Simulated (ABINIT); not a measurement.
# LiBr (Fm-3m): G0W0 in ABINIT against the plane-wave cutoff, part 2 of 2

Wanted: the cheapest plane-wave cutoff that holds the gap of LiBr (Fm-3m).

ABINIT 10.8.3; PBE and many-body steps on it, plane waves. Known limits of the many-body steps: not at the basis limit; no spin-orbit coupling; coarse k mesh.

So far. Step 5 (Empty states on the mesh, 4×4×4 mesh, 40 bands): On this mesh the gap is 4.938 eV. Step 6 (Screening, 4×4×4 mesh, 36 bands, screening to 130.6 eV): Local fields lower ε∞ by 15 %. On a Γ-centred mesh this coarse the value itself is usually too large, while a short band sum pulls it down.

### Step 8. Screening, 4×4×4 mesh, 36 bands, screening to 130.6 eV

This step: RPA screening on PBE, plane waves, norm-conserving pseudopotentials.

Input file run.abi:

```
acell 3*1.0 Angstrom
rprim 
  0.000000000000 2.750650000000 2.750650000000
  2.750650000000 0.000000000000 2.750650000000
  2.750650000000 2.750650000000 0.000000000000
ntypat 2
znucl 3 35
natom 2
typat 1 2
xred 
  0.000000000000 0.000000000000 0.000000000000
  0.500000000000 0.500000000000 0.500000000000
pp_dirpath "pseudos"
pseudos "Li.upf, Br.upf"
ecut 26
ngkpt 4 4 4
nshiftk 1
shiftk 0 0 0
kptopt 1
chksymbreak 0
istwfk *1
occopt 1
irdwfk 1
optdriver 3
nband 36
ecuteps 4.8
inclvkb 2
awtr 1
symchi 1
indata_prefix "in"
outdata_prefix "out"
tmpdata_prefix "tmp"
```

Started as:

```
$ OMP_NUM_THREADS=1 mpirun -n 4 abinit run.abi > log
```

Numbers of over 12 decimals in the logs are rounded to 6 here.

The log of the run:

```text
.Version 10.8.3 of ABINIT. v10.8.2 released Aug 2026.

 Symmetries : space group Fm -3 m (#225); Bravais cF (face-center cubic)
[... echo of the input left out ...]
== DATASET  1 ==================================================================
-   mpi_nproc: 4, omp_nthreads: 1 (-1 if OMP is not activated)

--- !DatasetInfo
iteration_state: {dtset: 1, }
dimensions: {natom: 2, nkpt: 8, mband: 36, nsppol: 1, nspinor: 1, nspden: 1, mpw: 1812, }
cutoff_energies: {ecut:  26.0, pawecutdg:  -1.0, }
electrons: {nelect:   1.00000000E+01, charge:   0.00000000E+00, occopt:   1.00000000E+00, tsmear:   1.00000000E-02, }

 SCREENING: Calculation of the susceptibility and dielectric matrices

 Based on a program developped by R.W. Godby, V. Olevano, G. Onida, and L. Reining.
 Incorporated in ABINIT by V. Olevano, G.-M. Rignanese, and M. Torrent.
.Using double precision arithmetic ; gwpc =  8

[... cell and pseudopotentials left out ...]
--------------------------------------------------------------------------------

 ==== K-mesh for the wavefunctions ====
 Number of points in the irreducible wedge :     8
[... list of points left out ...]
 Together with 48 symmetry operations and time-reversal symmetry
 yields    64 points in the full Brillouin Zone.

 ==== Q-mesh for the screening function ====
 Number of points in the irreducible wedge :     8
[... list of points left out ...]
 Together with 48 symmetry operations and time-reversal symmetry
 yields    64 points in the full Brillouin Zone.

 setmesh: FFT mesh size selected  =    24x   24x   24
          total number of points  =        13824

 vcoul_init : cutoff-mode = AUXILIARY_FUNCTION
 q-points for optical limit:   1
     1)      0.000010    0.000020    0.000030

- screening: taking advantage of time-reversal symmetry
- Maximum band index for partially occupied states nbvw = 5
- Remaining bands to be divided among processors   nbcw = 31
- Number of bands treated by each node ~7

 Number of electrons calculated from density =   10.0000; Expected =   10.0000
 average of density, n =  0.035601
 r_s =    1.8857
 omega_plasma =   18.2008 [eV]

 calculating chi0 at frequencies [eV] :
  1    0.000000E+00    0.000000E+00
  2    0.000000E+00    1.820075E+01

--------------------------------------------------------------------------------
  q-point number  1        q = ( 0.000000, 0.000000, 0.000000) [r.l.u.]
--------------------------------------------------------------------------------
[... chi0 elements left out ...]
 For q-point:  0.000010 0.000020 0.000030
  dielectric constant =   3.3344
  dielectric constant without local fields =   3.9450

  Average fulfillment of the sum rule on Im[epsilon] for q-point    1 :     62.83  [%]
[... wings left out ...]
  q-point number  2        q = ( 0.250000, 0.000000, 0.000000) [r.l.u.]
--------------------------------------------------------------------------------
[... chi0 elements left out ...]
  Average fulfillment of the sum rule on Im[epsilon] for q-point    2 :     81.48  [%]

 [... 6 further q-points ...]
```

Wall time 4.1 s (4 MPI ranks of Arm Neoverse V1, shared host); peak memory 0.42 GiB.

This step gave:

* ε∞ with local fields, on this mesh, along the program's q direction: 3.334
* the same without local fields: 3.945
* plasma frequency: 18.20 eV
* plane waves in the screening matrix: 137

### Step 9. 26 Ha

The self-energy is evaluated for the states that the input lists, and the levels follow from it, in one-shot runs by the linearised quasiparticle equation.

This step: G0W0 on PBE, plane waves, norm-conserving pseudopotentials.

Edit run.abi of step 8 so:

```diff
@@ -23,8 +23,15 @@
 irdwfk 1
-optdriver 3
+optdriver 4
 nband 36
+gwcalctyp 0
+ecutsigx 26
+symsigma 1
+nkptgw 1
+kptgw 
+  0.0000000000 0.0000000000 0.0000000000
+bdgw 
+  3 9
 ecuteps 4.8
-inclvkb 2
-awtr 1
-symchi 1
+irdscr 1
+ppmodel 1
 indata_prefix "in"
```

The log of the run:

```text
.Version 10.8.3 of ABINIT. v10.8.2 released Aug 2026.

 Symmetries : space group Fm -3 m (#225); Bravais cF (face-center cubic)
[... echo of the input left out ...]
== DATASET  1 ==================================================================
-   mpi_nproc: 4, omp_nthreads: 1 (-1 if OMP is not activated)

--- !DatasetInfo
iteration_state: {dtset: 1, }
dimensions: {natom: 2, nkpt: 8, mband: 36, nsppol: 1, nspinor: 1, nspden: 1, mpw: 1812, }
cutoff_energies: {ecut:  26.0, pawecutdg:  -1.0, }
electrons: {nelect:   1.00000000E+01, charge:   0.00000000E+00, occopt:   1.00000000E+00, tsmear:   1.00000000E-02, }

 SIGMA: Calculation of the GW corrections

 Based on a program developped by R.W. Godby, V. Olevano, G. Onida, and L. Reining.
 Incorporated in ABINIT by V. Olevano, G.-M. Rignanese, and M. Torrent.
.Using double precision arithmetic ; gwpc =  8

[... cell and pseudopotentials left out ...]
--------------------------------------------------------------------------------

 ==== K-mesh for the wavefunctions ====
 Number of points in the irreducible wedge :     8
[... list of points left out ...]
 Together with 48 symmetry operations and time-reversal symmetry
 yields    64 points in the full Brillouin Zone.

 ==== Q-mesh for screening function ====
 Number of points in the irreducible wedge :     8
[... list of points left out ...]
 Together with 48 symmetry operations and time-reversal symmetry
 yields    64 points in the full Brillouin Zone.

 vcoul_init : cutoff-mode = AUXILIARY_FUNCTION
 q-points for optical limit:   1
     1)      0.000010    0.000020    0.000030
 setmesh: FFT mesh size selected  =    36x   36x   36
          total number of points  =        46656

 Number of electrons calculated from density =   10.0000; Expected =   10.0000
[...]
number of q-points in BZ                           64
 number of frequencies for dSigma/dE                 9
 frequency step for dSigma/dE [eV]                0.25
 number of omega for Sigma on real axis              0
 max omega for Sigma on real axis  [eV]           0.00
 zcut for avoiding poles [eV]                     0.10

 EPSILON^-1 parameters (SCR file):
 dimension of the eps^-1 matrix on file            137
 dimension of the eps^-1 matrix used               137
 number of plane-waves for wavefunctions          1807
 number of bands                                    36
 number of q-points in IBZ                           8
 number of frequencies                               2
 number of real frequencies                          1
 number of imag frequencies                          1

 matrix elements of self-energy operator (all in [eV])

 Perturbative Calculation

--- !SelfEnergy_ee
iteration_state: {dtset: 1, }
kpoint     : [   0.000,    0.000,    0.000, ]
spin       : 1
KS_gap     :    4.946
QP_gap     :    6.880
Delta_QP_KS:    1.934
data: !SigmaeeData |
     Band     E0 <VxcDFT>   SigX SigC(E0)      Z dSigC/dE  Sig(E)    E-E0       E
        3   0.623 -13.199 -16.750   2.267   0.810  -0.234 -14.239  -1.040  -0.417
        4   0.623 -13.199 -16.750   2.267   0.810  -0.234 -14.239  -1.040  -0.417
        5   0.623 -13.199 -16.750   2.267   0.810  -0.234 -14.239  -1.040  -0.417
        6   5.570  -8.487  -4.267  -3.158   0.842  -0.187  -7.593   0.894   6.463
        7  11.142  -8.410  -3.721  -3.344   0.833  -0.201  -7.290   1.120  12.262
        8  11.142  -8.410  -3.721  -3.344   0.833  -0.201  -7.290   1.120  12.262
        9  11.142  -8.410  -3.721  -3.344   0.833  -0.201  -7.290   1.120  12.262

== END DATASET(S) ==============================================================
================================================================================

 -outvars: echo values of variables after computation  --------
           etotal      0.0000000000E+00
            nband          36
             nkpt           8
          spgroup         225
 [... the other variables as echoed above ...]

 Calculation completed.
```

Wall time 2.5 s (4 MPI ranks); peak memory 0.13 GiB; 9.7 s of CPU time.

This step gave:

| Item | Value |
| --- | --- |
| G0W0 gap on the points computed | 6.88 eV |
| starting gap on the mesh | 4.946 eV |
| k of the valence top | 0, 0, 0 |
| k of the conduction bottom | 0, 0, 0 |
| Z at the valence top | 0.81 |
| Z at the conduction bottom | 0.842 |
| least direct G0W0 gap on the computed points | 6.88 eV |

The gap on the mesh goes from 4.95 eV to 6.88 eV, a correction of +1.93 eV.

### Step 10. Screening, 4×4×4 mesh, 36 bands, screening to 130.6 eV

This step: RPA screening on PBE, plane waves, norm-conserving pseudopotentials.

Edit run.abi of step 9 so:

```diff
@@ -14,3 +14,3 @@
 pseudos "Li.upf, Br.upf"
-ecut 26
+ecut 33
 ngkpt 4 4 4
@@ -23,15 +23,8 @@
 irdwfk 1
-optdriver 4
+optdriver 3
 nband 36
-gwcalctyp 0
-ecutsigx 26
-symsigma 1
-nkptgw 1
-kptgw 
-  0.0000000000 0.0000000000 0.0000000000
-bdgw 
-  3 9
 ecuteps 4.8
-irdscr 1
-ppmodel 1
+inclvkb 2
+awtr 1
+symchi 1
 indata_prefix "in"
```

The log of the run:

```text
.Version 10.8.3 of ABINIT. v10.8.2 released Aug 2026.

 Symmetries : space group Fm -3 m (#225); Bravais cF (face-center cubic)
[... echo of the input left out ...]
== DATASET  1 ==================================================================
-   mpi_nproc: 4, omp_nthreads: 1 (-1 if OMP is not activated)

--- !DatasetInfo
iteration_state: {dtset: 1, }
dimensions: {natom: 2, nkpt: 8, mband: 36, nsppol: 1, nspinor: 1, nspden: 1, mpw: 2637, }
cutoff_energies: {ecut:  33.0, pawecutdg:  -1.0, }
[...]
--------------------------------------------------------------------------------
[... chi0 elements left out ...]
 For q-point:  0.000010 0.000020 0.000030
  dielectric constant =   3.3371
  dielectric constant without local fields =   3.9480

  Average fulfillment of the sum rule on Im[epsilon] for q-point    1 :     62.81  [%]
[... wings left out ...]
  q-point number  2        q = ( 0.250000, 0.000000, 0.000000) [r.l.u.]
--------------------------------------------------------------------------------
[... chi0 elements left out ...]
  Average fulfillment of the sum rule on Im[epsilon] for q-point    2 :     81.45  [%]

 [... 6 further q-points ...]
```

Wall time 3.7 s (4 MPI ranks); peak memory 0.46 GiB.

This step gave:

- ε∞ with local fields, on this mesh, along the program's q direction: 3.337
- the same without local fields: 3.948
- plasma frequency: 18.20 eV
- plane waves in the screening matrix: 137

### Step 11. 33 Ha

This step: G0W0 on PBE, plane waves, norm-conserving pseudopotentials.

Edit run.abi of step 10 so:

```diff
@@ -23,8 +23,15 @@
 irdwfk 1
-optdriver 3
+optdriver 4
 nband 36
+gwcalctyp 0
+ecutsigx 33
+symsigma 1
+nkptgw 1
+kptgw 
+  0.0000000000 0.0000000000 0.0000000000
+bdgw 
+  3 9
 ecuteps 4.8
-inclvkb 2
-awtr 1
-symchi 1
+irdscr 1
+ppmodel 1
 indata_prefix "in"
```

The log of the run:

```text
.Version 10.8.3 of ABINIT. v10.8.2 released Aug 2026.

 Symmetries : space group Fm -3 m (#225); Bravais cF (face-center cubic)
[... echo of the input left out ...]
== DATASET  1 ==================================================================
-   mpi_nproc: 4, omp_nthreads: 1 (-1 if OMP is not activated)

--- !DatasetInfo
iteration_state: {dtset: 1, }
dimensions: {natom: 2, nkpt: 8, mband: 36, nsppol: 1, nspinor: 1, nspden: 1, mpw: 2637, }
cutoff_energies: {ecut:  33.0, pawecutdg:  -1.0, }
[...]
7  11.140  -8.410  -3.721  -3.345   0.833  -0.200  -7.290   1.120  12.260
        8  11.140  -8.410  -3.721  -3.345   0.833  -0.200  -7.290   1.120  12.260
        9  11.140  -8.410  -3.721  -3.345   0.833  -0.200  -7.290   1.120  12.260

== END DATASET(S) ==============================================================
================================================================================

 -outvars: echo values of variables after computation  --------
           etotal      0.0000000000E+00
            nband          36
             nkpt           8
          spgroup         225
 [... the other variables as echoed above ...]

 Calculation completed.
```

Elapsed: 2.5 s, on 4 MPI ranks; peak memory 0.14 GiB; 9.8 s of CPU time.

This step gave:

| Quantity | Value |
| --- | --- |
| G0W0 gap on the points computed | 6.873 eV |
| starting gap on the mesh | 4.938 eV |
| k of the valence top | 0, 0, 0 |
| k of the conduction bottom | 0, 0, 0 |
| least direct G0W0 gap on the computed points | 6.873 eV |

Against the run before, the gap moves by −0.007 eV.

### Step 12. Screening, 4×4×4 mesh, 36 bands, screening to 130.6 eV

This step: RPA screening on PBE, plane waves, norm-conserving pseudopotentials.

Edit run.abi of step 11 so:

```diff
@@ -14,3 +14,3 @@
 pseudos "Li.upf, Br.upf"
-ecut 33
+ecut 41
 ngkpt 4 4 4
@@ -23,15 +23,8 @@
 irdwfk 1
-optdriver 4
+optdriver 3
 nband 36
-gwcalctyp 0
-ecutsigx 33
-symsigma 1
-nkptgw 1
-kptgw 
-  0.0000000000 0.0000000000 0.0000000000
-bdgw 
-  3 9
 ecuteps 4.8
-irdscr 1
-ppmodel 1
+inclvkb 2
+awtr 1
+symchi 1
 indata_prefix "in"
```

The log of the run:

```text
.Version 10.8.3 of ABINIT. v10.8.2 released Aug 2026.

 Symmetries : space group Fm -3 m (#225); Bravais cF (face-center cubic)
[... echo of the input left out ...]
== DATASET  1 ==================================================================
-   mpi_nproc: 4, omp_nthreads: 1 (-1 if OMP is not activated)

--- !DatasetInfo
iteration_state: {dtset: 1, }
dimensions: {natom: 2, nkpt: 8, mband: 36, nsppol: 1, nspinor: 1, nspden: 1, mpw: 3543, }
cutoff_energies: {ecut:  41.0, pawecutdg:  -1.0, }
[...]
--------------------------------------------------------------------------------
[... chi0 elements left out ...]
 For q-point:  0.000010 0.000020 0.000030
  dielectric constant =   3.3372
  dielectric constant without local fields =   3.9482

  Average fulfillment of the sum rule on Im[epsilon] for q-point    1 :     62.81  [%]
[... wings left out ...]
  q-point number  2        q = ( 0.250000, 0.000000, 0.000000) [r.l.u.]
--------------------------------------------------------------------------------
[... chi0 elements left out ...]
  Average fulfillment of the sum rule on Im[epsilon] for q-point    2 :     81.46  [%]

 [... 6 further q-points ...]
```

Wall time 5.4 s (4 MPI ranks); peak memory 0.58 GiB.

Numbers from this step:

```
ε∞ with local fields, on this mesh, along the program's q direction : 3.337
the same without local fields                                       : 3.948
plasma frequency                                                    : 18.20 eV
plane waves in the screening matrix                                 : 137
```

### Step 13. 41 Ha

This step: G0W0 on PBE, plane waves, norm-conserving pseudopotentials.

Edit run.abi of step 12 so:

```diff
@@ -23,8 +23,15 @@
 irdwfk 1
-optdriver 3
+optdriver 4
 nband 36
+gwcalctyp 0
+ecutsigx 41
+symsigma 1
+nkptgw 1
+kptgw 
+  0.0000000000 0.0000000000 0.0000000000
+bdgw 
+  3 9
 ecuteps 4.8
-inclvkb 2
-awtr 1
-symchi 1
+irdscr 1
+ppmodel 1
 indata_prefix "in"
```

The log of the run:

```text
.Version 10.8.3 of ABINIT. v10.8.2 released Aug 2026.

 Symmetries : space group Fm -3 m (#225); Bravais cF (face-center cubic)
[... echo of the input left out ...]
== DATASET  1 ==================================================================
-   mpi_nproc: 4, omp_nthreads: 1 (-1 if OMP is not activated)

--- !DatasetInfo
iteration_state: {dtset: 1, }
dimensions: {natom: 2, nkpt: 8, mband: 36, nsppol: 1, nspinor: 1, nspden: 1, mpw: 3543, }
cutoff_energies: {ecut:  41.0, pawecutdg:  -1.0, }
[...]
7  11.140  -8.410  -3.721  -3.345   0.833  -0.201  -7.291   1.120  12.260
        8  11.140  -8.410  -3.721  -3.345   0.833  -0.201  -7.291   1.120  12.260
        9  11.140  -8.410  -3.721  -3.345   0.833  -0.201  -7.291   1.120  12.260

== END DATASET(S) ==============================================================
================================================================================

 -outvars: echo values of variables after computation  --------
           etotal      0.0000000000E+00
            nband          36
             nkpt           8
          spgroup         225
 [... the other variables as echoed above ...]

 Calculation completed.
```

Elapsed: 2.9 s, on 4 MPI ranks; peak memory 0.15 GiB; 11 s of CPU time.

This step gave:

| Item | Value |
| --- | --- |
| G0W0 gap on the points computed | 6.872 eV |
| starting gap on the mesh | 4.938 eV |
| k of the valence top | 0, 0, 0 |
| k of the conduction bottom | 0, 0, 0 |
| least direct G0W0 gap on the computed points | 6.872 eV |

Against the run before, the gap moves by −0.001 eV.

### Step 14. The runs together

Times are wall times on 4 MPI ranks of Arm Neoverse V1, shared host, good to a factor of about two. A run's time includes the screening step that it read.

```csv
run,mesh,bands,screening cutoff (eV),DFT gap (eV),gap on the mesh (eV),direct (eV),ε∞ used,time
20 Ha,4×4×4,36,130.6,4.973,6.910,6.910,3.33,6.2 s
26 Ha,4×4×4,36,130.6,4.946,6.880,6.880,3.33,6.5 s
33 Ha,4×4×4,36,130.6,4.938,6.873,6.873,3.34,6.2 s
41 Ha,4×4×4,36,130.6,4.938,6.872,6.872,3.34,8.3 s
```

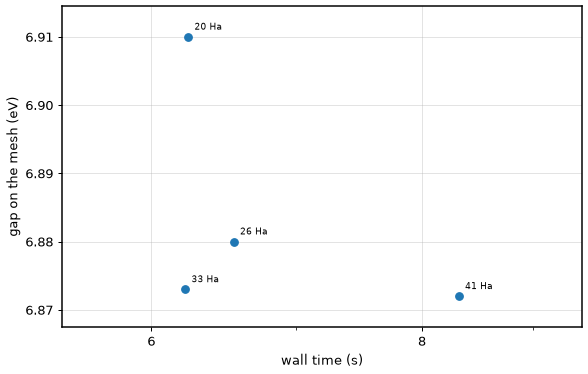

Result against wall time.

### Step 15. Results

| Quantity | Value |
| --- | --- |
| 20 Ha | 6.910 eV |
| 26 Ha | 6.880 eV |
| 33 Ha | 6.873 eV |
| 41 Ha | 6.872 eV |
| known limits | not at the basis limit; no spin-orbit coupling; coarse k mesh |

What this shows: The setting moved: plane-wave cutoff. From 20 Ha to 41 Ha the gap moves by −0.04 eV. It holds to 0.03 eV from 26 Ha on. Bands and screening cutoff are coupled, so a series along one setting does not show full convergence. Bands and cutoff are finite, so the gap is not at the basis limit. The miss can reach some tenths of an eV and take either sign; the mesh is an error of its own. In the G0W0 runs levels were corrected at 1 k point alone, so a gap called «on the mesh» is the least over those, and an edge elsewhere would be missed. The 4×4×4 mesh is coarse for this cell, which bears on the long-range parts of exchange and screening. The many-body steps are scalar-relativistic: spin-orbit coupling is not in them.

[Paths, hosts, dates, memory and timing lines, banners, echoed tables and standing remarks are left out of the program output.]

[Logs are printed without paths, hosts, clocks, repeated set-up lines and the standing remarks that a program may print on its own settings, such as how far it seeks lower states.]

[Runs of the session that timed out or met a known fault of the program may be left out.]

[Hosts, paths, dates, database ids (printed as entryN), source tags and the programs' standing remarks are cut or masked in the printed files.]

[G0W0 gaps are taken among the corrected bands and points alone; a level outside them can change the order at an edge.]

[Where the unnamed code stands beside ABINIT at settings called matched, ABINIT's density can come from a denser mesh and the files from another edition; pairs whose starting gaps differed by over 0.03 eV were left out, so agreement reads better than it is.]
